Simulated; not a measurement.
# Which axis? Three views of Rb₃Sb₂Br₉

Rb₃Sb₂Br₉, trigonal, space group P3̄m1 (No. 164), with a = 8.020 Å and c = 9.850 Å. The picture shows the structure after relaxing cell and atoms with PBE.

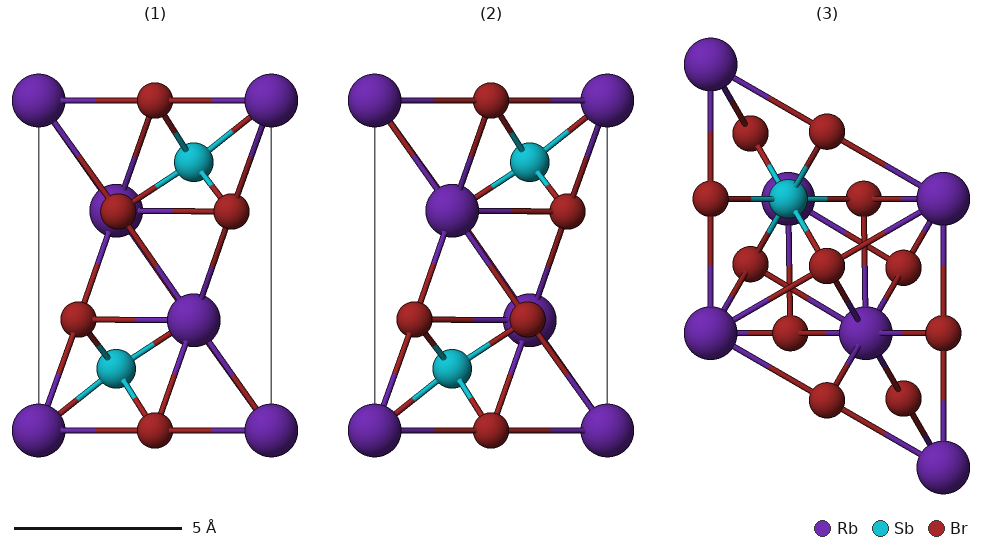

## Questions

1. Which panel looks down c?

## Answers

1. Panel (3). Down c the outline of a hexagonal cell is a rhombus with angles of 60° and 120°, 8.02 Å on a side. The other two show rectangles of 6.95 by 9.85 Å, since a and b make an angle of 120° and so one of them is seen foreshortened.

Atoms that lie behind one another merge in such a view: the 28 balls drawn show at 14 places down a, 14 places down b and 17 places down c.

The run says nothing on whether this crystal structure is the stable one.

Measured cost: 2.4 min on 1 thread of Arm Neoverse V1, shared host (cell relaxation, PBE, Rb3Sb2Br9, 14 atoms, k-mesh 4×4×3, cutoff 420 eV).
